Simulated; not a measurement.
# Vibrational modes of CaC₂

CaC₂ (space group R3̄m, No. 166). The arrows show how the atoms move in three of the vibrations at the zone centre; half a period later all arrows turn round. Modes computed with PBEsol by linear response (a plane-wave cutoff of 1007 eV and 6 × 6 × 6 k-points).

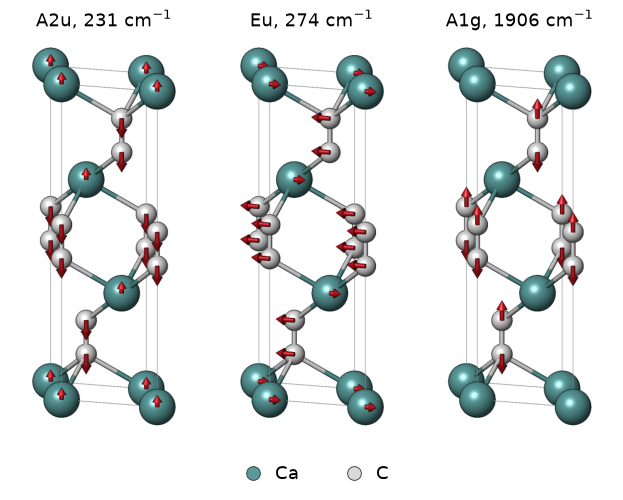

- The A2u mode at 231 cm⁻¹: C has 63 % of the kinetic energy. It absorbs infrared light.
- The Eu mode at 274 cm⁻¹ is twofold, so the motion can also point elsewhere; in it C has 63 % of the kinetic energy. It absorbs infrared light.
- The A1g mode at 1906 cm⁻¹: only C atoms move. It is seen in Raman scattering.
- The electric field that a polar vibration sets up near the zone centre splits off a longitudinal mode at a higher frequency, which isn't drawn here.

Whether CaC₂ takes this structure at room conditions isn't tested here.

Cost of the run (DFPT phonons and Raman tensors, PBEsol, CaC2, 3 atoms, k-mesh 6×6×6, cutoff 1006.8 eV): 63 s of wall time on 4 threads of Intel Xeon 6975P-C (Granite Rapids), shared host.
